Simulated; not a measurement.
# Run report: Lu3Ga5Ni, density-of-states calculation (part 1 of 2)

System: Lu3Ga5Ni (disordered cell, 18 atoms in the cell).
Method: DFT PBE, scalar-relativistic, plane waves, PAW, no spin polarisation.

The structure derives from a Materials Project entry. It belongs to a series of runs on one base structure; here: the glass on a finer mesh. Figures and captions count atoms from 1; the log counts them from 0 in places.

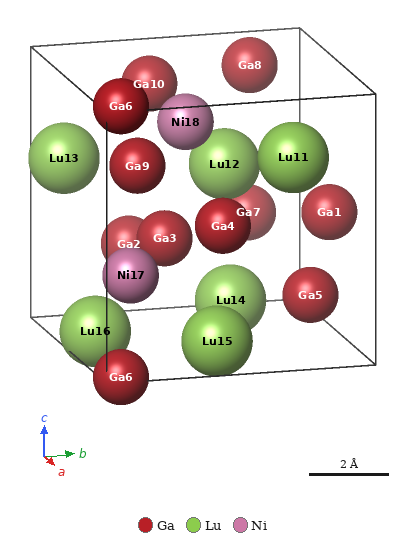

The structure (spheres-only view of the cell of the calculation, seen slightly off an axis; atoms are numbered from 1 in the order of the input). An atom can appear more than once, as a periodic image.

## The input
```yaml
crystal:
  lattice:
    - [7.128652727, 0.0, 0.0]
    - [0.0, 7.128652727, 0.0]
    - [0.0, 0.0, 7.128652727]
  atoms:
    - { symbol: Ga, position: [0.5197767144, 0.9632090176, 0.4495029791] }
    - { symbol: Ga, position: [0.182385764, 0.3130825178, 0.2959402165] }
    - { symbol: Ga, position: [0.5694887997, 0.3361683114, 0.4083567481] }
    - { symbol: Ga, position: [0.9256402645, 0.4526732908, 0.5336576224] }
    - { symbol: Ga, position: [0.743057388, 0.8299103997, 0.2078115111] }
    - { symbol: Ga, position: [0.9418327448, 0.0691485504, 1.005367656] }
    - { symbol: Ga, position: [0.0675103007, 0.7887057335, 0.3501746751] }
    - { symbol: Ga, position: [0.1202997687, 0.7798285367, 0.9074103864] }
    - { symbol: Ga, position: [0.7522367889, 0.1837583459, 0.7316588435] }
    - { symbol: Ga, position: [0.2001093548, 0.3839893089, 0.8860367398] }
    - { symbol: Lu, position: [0.7569212864, 0.7620315663, 0.7232692414] }
    - { symbol: Lu, position: [0.339816841, 0.6240740471, 0.6072387904] }
    - { symbol: Lu, position: [0.1754024904, 0.0736830342, 0.625887605] }
    - { symbol: Lu, position: [0.4178944692, 0.624633679, 0.1231263425] }
    - { symbol: Lu, position: [0.83111656, 0.457682612, 0.084275697] }
    - { symbol: Lu, position: [0.4715108279, 0.1064397197, 0.0567522698] }
    - { symbol: Ni, position: [0.8744215992, 0.1239278486, 0.361017867] }
    - { symbol: Ni, position: [0.553545355, 0.4186693708, 0.8292128156] }
basis:
  ecutwfc: 420
kpoints:
  mp_grid: { grid: [2, 2, 2] }
hamiltonian:
  xc: pbe
scf:
  occupations: { method: gaussian, width: 0.05 }
  n_extra_bands: 126
output:
  forces: true
  stress: true
  eigenvalues: true
  populations: true
  dos: { projected: true, de: 0.05 }
  bader: true
  write_density: true
  write_potential: true
  elf: true
  volumetric_format: npy
```

Launch command:
```bash
dft run input.yaml --threads 8 --pin off --max-ram 14336MiB --backend cpu --events-out ev --progress --plain --runs-dir out
```

## What the program printed
```
Lu: projections on atomic orbitals take those of the free atom [Kr 4d10] 4f14 5s2 5p6 5d1 6s2, of charge +0.00 (hamiltonian.pseudopotentials.projection_atoms); the dataset's partial waves leave at most 5.1e-5 of an orbital's norm unspanned inside its sphere
scf.n_extra_bands = 126 over 158 filled bands (N_el = 316.0): the run solves 284 bands
Engine: dft, aarch64-unknown-linux-gnu
Pseudopotentials: kind: paw
Pseudopotential: Ga, paw, valence charge 13, recommended cutoff 420 eV (normal), Ga.paw
Pseudopotential: Lu, paw, valence charge 25, recommended cutoff 420 eV (normal), Lu.paw
Pseudopotential: Ni, paw, valence charge 18, recommended cutoff 420 eV (normal), Ni.paw
Functional definition: PBE
  parameter kappa = 0.804
  parameter beta = 0.06672455060314922
  exchange = pbe_x(kappa = kappa, mu = beta*pi^2/3)
  correlation = pbe_c(beta = beta)
Crystal: 18 atoms, lattice volume = 362.262 Å³
Basis set: ecut = 420 eV, 7075 PW (Γ), exchange–correlation on 96×96×96 points (8 copies of the dense FFT grid, shifted against one another)
Bands: 284, of which v1, the nominal top of the filled ones, is band 158 counted from 1 (157 counted from 0)
Symmetry: 1 space group operations
Space group: P1 (ITA 1), of the structure as read, at distance tolerance 7.1e-5 Å
k-points: 8
Non-local potential: Ga, projectors of the file, l = 0: 2, l = 1: 2, l = 2: 3, l = 3: 1
Non-local potential: Lu, projectors of the file, l = 0: 3, l = 1: 2, l = 2: 2, l = 3: 3
Non-local potential: Ni, projectors of the file, l = 0: 3, l = 1: 2, l = 2: 3, l = 3: 1
PAW form: soft (Blöchl's): semilocal exchange-correlation on the pseudo side does not see the compensation charge
PAW one-centre angular grid: Ga, 590 points (default); XC on 64 Gauss nodes
PAW one-centre angular grid: Lu, 590 points (default); XC on 64 Gauss nodes
PAW one-centre angular grid: Ni, 590 points (default); XC on 64 Gauss nodes
Initial density: superposition of atomic densities (neutral atoms: chi_scale 0, normalization atom), corrected by the library's trained network
Initial wavefunctions: pseudopotential atomic-orbital guess
Functional: x = pbe(κ = 0.804, μ = 0.2195149727645171), c = pbe(β = 0.06672455060314922)
SCF iter   1: F=—  HF=-137910.688462 eV  |F-HF|=—  |Δ(HF+E_count)|=         —  Δρ=4.25e-3  dr2=7.86e-2  ethr=1.77e-3  ⟨swp⟩=5.9  Hψ=10717  notcnv=0  defer=810
preconditioner: auto → Kerker (q_TF=auto, 2.667 Å⁻¹)  [metal: Δε(μ)=0.055 eV  Ē_g=21.646 eV  σ=0.050 eV  W_gap=0.48  n_scr=122 (ndim 8)  ℏωp=33.1 eV  f_vac=0.000  D(μ)=10.30/eV (n_scr^D=80)]
SCF iter   2: F=—  HF=-137910.666725 eV  |F-HF|=—  |Δ(HF+E_count)|=   2.17e-2  Δρ=2.25e-3  dr2=3.36e-2  ethr=2.49e-5  ⟨swp⟩=2.8  Hψ=3943  notcnv=0  defer=930
SCF iter   3: F=—  HF=-137910.663378 eV  |F-HF|=—  |Δ(HF+E_count)|=   3.35e-3  Δρ=9.24e-4  dr2=5.04e-3  ethr=1.06e-5  ⟨swp⟩=2.0  Hψ=2432  notcnv=0  defer=930
SCF iter   4: F=—  HF=-137910.660657 eV  |F-HF|=—  |Δ(HF+E_count)|=   2.72e-3  Δρ=5.19e-4  dr2=1.83e-3  ethr=1.60e-6  ⟨swp⟩=3.0  Hψ=3434  notcnv=0  defer=930
SCF iter   5: F=—  HF=-137910.660154 eV  |F-HF|=—  |Δ(HF+E_count)|=   5.04e-4  Δρ=1.95e-4  dr2=3.11e-4  ethr=5.79e-7  ⟨swp⟩=2.0  Hψ=2493  notcnv=0  defer=930
SCF iter   6: F=—  HF=-137910.660084 eV  |F-HF|=—  |Δ(HF+E_count)|=   6.95e-5  Δρ=1.05e-4  dr2=6.96e-5  ethr=9.84e-8  ⟨swp⟩=2.0  Hψ=2559  notcnv=0  defer=930
SCF iter   7: F=—  HF=-137910.660563 eV  |F-HF|=—  |Δ(HF+E_count)|=   4.79e-4  Δρ=5.32e-5  dr2=1.64e-5  ethr=2.20e-8  ⟨swp⟩=2.0  Hψ=2578  notcnv=0  defer=930
SCF iter   8: F=—  HF=-137910.660563 eV  |F-HF|=—  |Δ(HF+E_count)|=   6.45e-8  Δρ=3.44e-5  dr2=5.00e-6  ethr=5.20e-9  ⟨swp⟩=3.0  Hψ=3445  notcnv=0  defer=930
SCF iter   9: F=—  HF=-137910.660560 eV  |F-HF|=—  |Δ(HF+E_count)|=   3.08e-6  Δρ=1.76e-5  dr2=1.58e-6  ethr=1.58e-9  ⟨swp⟩=3.0  Hψ=3088  notcnv=0  defer=930
SCF iter  10: F=—  HF=-137910.660560 eV  |F-HF|=—  |Δ(HF+E_count)|=   6.64e-8  Δρ=8.01e-6  dr2=3.60e-7  ethr=5.00e-10  ⟨swp⟩=2.0  Hψ=2523  notcnv=0  defer=930
SCF iter  11: F=—  HF=-137910.660560 eV  |F-HF|=—  |Δ(HF+E_count)|=   6.29e-9  Δρ=4.79e-6  dr2=8.91e-8  ethr=3.16e-11  ⟨swp⟩=22.6  Hψ=29857  notcnv=0
SCF iter  12: F=-137910.660560 eV  HF=-137910.660560 eV  |F-HF|=5.17e-8  |Δ(HF+E_count)|=   4.57e-8  Δρ=2.39e-6  dr2=3.26e-8  ethr=2.82e-11  ⟨swp⟩=11.9  Hψ=16816  notcnv=0
SCF 1 converged in 12 iterations: F = -137910.660560 eV  dr2 = 3.26e-8
  greatest PAW one-centre occupation: 1.001 electrons in one spin orbital (limit 2), on the Ni atom at site 16 (counted from 0), in its partial waves of l = 1
```

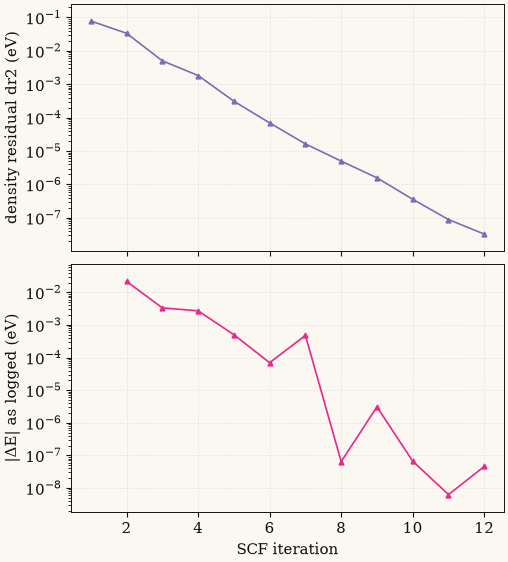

Convergence of the self-consistent field: density residual dr2 and size of the energy change against the SCF iteration. The residual falls at every step.

```
SCF converged after 12 iterations
Free energy (F): -137910.660560 eV
Harris-Foulkes:  -137910.660560 eV  (|F-HF|=5.17e-8)
Internal energy: -137910.646392 eV  (E = F + TS)
E sigma→0 (E₀):  -137910.653476 eV
Entropy (-TS):   -0.014169 eV (-0.787 meV/atom)
Fermi energy:    12.803986 eV
--- Per-component energies (eV) ---
  E_band       = -880.362707
  E_kinetic    = 4238.663930
  E_local      = -66996.631686  (includes V_loc(G=0)·N_el)
  E_nonlocal   = 8952.343382
  E_hartree    = 29145.300501
  E_xc         = -2178.082146
  E_vxc        = -2358.497271  (∫ρ·V_xc dr)
  E_paw        = -67368.140090  (= ΣΔE_a)
  E_vpaw       = -3006.847384  (= ΣTr[D̂ρ^β])
  E_aug_tail   = 0.000049  (compensation charges beyond the density's cutoff)
  E_ewald      = -43704.100332
  E_smearing   = -0.014169  (= −TS)
  E_closure    = 0.000000  (closes the sum)
  Σ components = -137910.660560   (vs F -137910.660560, Δ=0.00e0)
--- Forces (eV/Å), atoms counted from 1 ---
  atom   1  Ga     0.22087380     0.14728465     0.00813393
  atom   2  Ga    -0.10319916     0.04423080    -0.30224502
  atom   3  Ga    -0.06586364     0.03614777     0.13491337
  atom   4  Ga     0.56362955    -0.48335925    -0.08340775
  atom   5  Ga     0.15262790     0.18397129     0.02636029
  atom   6  Ga     0.66674743     0.22505783     0.63428851
  atom   7  Ga     0.04102346     0.05945442    -0.28413353
  atom   8  Ga     0.17830174    -0.14079458     0.37724777
  atom   9  Ga    -0.01413655    -0.38609127    -0.94322587
  atom  10  Ga    -0.51599083    -0.34704295     0.44558236
  atom  11  Lu     0.11161051     0.16893299    -0.15736651
  atom  12  Lu    -0.64124508    -0.12265392    -0.41208078
  atom  13  Lu    -0.20587519     0.56481530     0.25659047
  atom  14  Lu    -0.42817770    -0.29392771     0.33635396
  atom  15  Lu     0.68399242    -0.29467819     0.19693245
  atom  16  Lu     0.00189441     0.24612372    -0.07822320
  atom  17  Ni    -0.21263716    -0.00441909     0.04962081
  atom  18  Ni    -0.43356926     0.39697106    -0.20531466
  max |Σ_I F_I| component: 2.66e-5 eV/Å
--- Stress (GPa, compression-positive) ---
        0.528961      -2.858559       1.154470
       -2.858558       1.227737      -0.465012
        1.154470      -0.465013      -1.364778
  P = ⅓ Tr σ = 0.1306 GPa (1.306 kbar)
--- Band table (eV; the first three rows and the last of 8) ---
  k-point 0: bands = ["-90.4061", "-90.3389", "-50.8803", "-50.8350", "-50.7938", "-50.7462", "-50.7127", "-50.6728", "-43.7767", "-43.6006", ... 74 levels left out ..., "5.3682", "5.5752", "6.1149", "6.5533", "7.0115", "7.3722", "7.4479", "7.4522", "7.4670", "7.4704", "7.4719", "7.4834", "7.5080", "7.6040", "7.6219", "7.6260", "7.6318", "7.6376", "7.6400", "7.6494", "7.7322", "7.7543", "7.7640", "7.7669", "7.7726", "7.7763", "7.7793", "7.7812", "7.7874",
      "7.7878", "7.7895", "7.7900", "7.7985", "7.8011", "7.8649", "7.8871", "7.8907", "7.9037", "7.9069", "7.9185", "7.9217", "7.9718", "7.9886", "7.9981", "7.9999", "8.0025", "8.0091", "8.0125", "8.1073", "8.5449", "9.1724", "9.4819", "9.7715", "9.9633", "10.0344", "10.1971", "10.3399", "10.4431", "10.4581", "10.6164", "10.7093", "10.7408", "10.8482", "11.0005", "11.1177", "11.1650", "11.2329", "11.3892", "11.4868",
      "11.7538", "11.8565", "11.9051", "12.0393", "12.3988", "13.2182", "13.5915", "13.8058", "13.9494", "14.0972", "14.2194", "14.4366", "14.6452", "14.7645", "14.8082", "14.8969", "14.9862", "15.1051", "15.3702", "15.4757", "15.5938", "15.6565", "15.9183", "16.1303", "16.3688", "16.4156", "16.6784", "16.8091", "16.9545", "17.0584", "17.3476", "17.5145", "17.6308", "17.8376", "17.9437", "18.1120", "18.2401", "18.4081", "18.5686", "18.5890",
      "18.7437", "18.8810", "19.0943", "19.2880", "19.4710", "19.5659", "19.8854", "19.9831", "20.1747", "20.3704", "20.4631", "20.5443", "20.7613", "21.0280", "21.0880", "21.4815", "21.6088", "21.7034", "21.8139", "21.8992", "21.9602", "22.4025", "22.6209", "22.8566", "22.9210", "23.2763", "23.4107", "23.5968", "23.8371", "24.0094", "24.0200", "24.3831", "24.5235", "24.8010", "24.9301", "25.1030", "25.3865", "25.4381", "25.6542", "25.8451",
      "26.1202", "26.2242", "26.4192", "26.5803", "26.6811", "27.2575", "27.3739", "27.4733", "27.6662", "27.8913", "28.1235", "28.2572", "28.3635", "28.5837", "28.8857", "28.9926", "29.4280", "29.4833", "29.5889", "29.7694", "29.9269", "30.0317", "30.2153", "30.3374", "30.4063", "30.5723", "30.7585", "30.8556", "30.9854", "31.1448", "31.2479", "31.4409", "31.5689", "31.7242", "31.7885", "32.0910", "32.2489", "32.3816", "32.4350", "32.5631",
      "32.6123", "32.8297", "32.9646", "33.1052", "33.1802", "33.3383", "33.6004", "33.6996", "33.8560", "33.8740", "34.1161"]
  k-point 1: bands = ["-90.4061", "-90.3389", "-50.8803", "-50.8350", "-50.7938", "-50.7462", "-50.7127", "-50.6728", "-43.7767", "-43.6006", ... 74 levels left out ..., "5.5996", "5.8504", "6.1678", "6.5073", "7.2638", "7.4056", "7.4465", "7.4522", "7.4669", "7.4701", "7.4771", "7.4823", "7.5455", "7.6015", "7.6126", "7.6270", "7.6318", "7.6351", "7.6409", "7.6511", "7.7073", "7.7451", "7.7639", "7.7693", "7.7714", "7.7768", "7.7812", "7.7846", "7.7872",
      "7.7886", "7.7919", "7.7946", "7.7981", "7.8003", "7.8728", "7.8841", "7.8912", "7.9032", "7.9065", "7.9146", "7.9212", "7.9484", "7.9916", "7.9957", "7.9990", "8.0027", "8.0079", "8.0146", "8.0821", "8.3012", "8.7500", "9.0911", "9.6374", "9.8587", "10.0651", "10.2262", "10.4943", "10.5570", "10.6584", "10.7100", "10.8156", "10.8806", "11.0312", "11.0824", "11.2486", "11.3355", "11.5138", "11.5643", "11.6086",
      "11.8177", "12.1573", "12.2878", "12.6442", "12.7598", "13.0037", "13.0698", "13.4228", "13.6830", "13.8276", "13.9758", "14.1382", "14.3041", "14.3177", "14.4630", "14.7294", "15.0837", "15.1922", "15.3824", "15.4142", "15.6483", "15.6665", "15.8834", "16.1672", "16.3090", "16.4859", "16.5939", "16.8421", "16.8790", "16.9968", "17.1021", "17.3380", "17.5919", "17.7554", "17.9850", "18.0767", "18.1710", "18.2621", "18.3851", "18.6563",
      "18.8895", "18.8921", "19.1238", "19.3311", "19.4770", "19.7082", "19.7603", "19.9595", "20.2891", "20.4839", "20.6681", "20.7546", "20.8980", "21.1514", "21.2955", "21.4598", "21.5230", "21.9862", "22.0027", "22.3566", "22.5076", "22.6440", "22.9335", "22.9899", "23.1110", "23.3490", "23.5599", "23.7425", "23.9482", "24.0152", "24.1307", "24.3895", "24.6462", "24.7533", "24.8745", "25.0521", "25.4023", "25.5198", "25.5641", "25.7823",
      "25.9543", "26.0143", "26.5509", "26.6037", "26.8383", "27.1424", "27.2304", "27.3140", "27.4713", "27.6220", "27.7657", "28.0842", "28.3276", "28.4800", "28.6012", "28.8158", "29.0513", "29.2213", "29.3264", "29.3994", "29.5745", "29.7323", "29.9216", "30.0773", "30.2276", "30.3857", "30.4733", "30.5923", "30.9252", "30.9764", "31.2546", "31.3129", "31.4441", "31.6383", "31.8148", "32.1034", "32.2472", "32.4213", "32.4729", "32.5519",
      "32.7269", "33.0612", "33.1827", "33.3470", "33.5670", "33.6172", "33.7145", "33.8019", "33.9186", "34.2508", "34.2895"]
```

Run time: the PBE single point behind this (18 atoms in its input) took 35 s of wall time on 8 threads of Arm Neoverse V2, with a peak memory of 3.1 GiB. The host was shared, so the time is rough. The program was a development build.
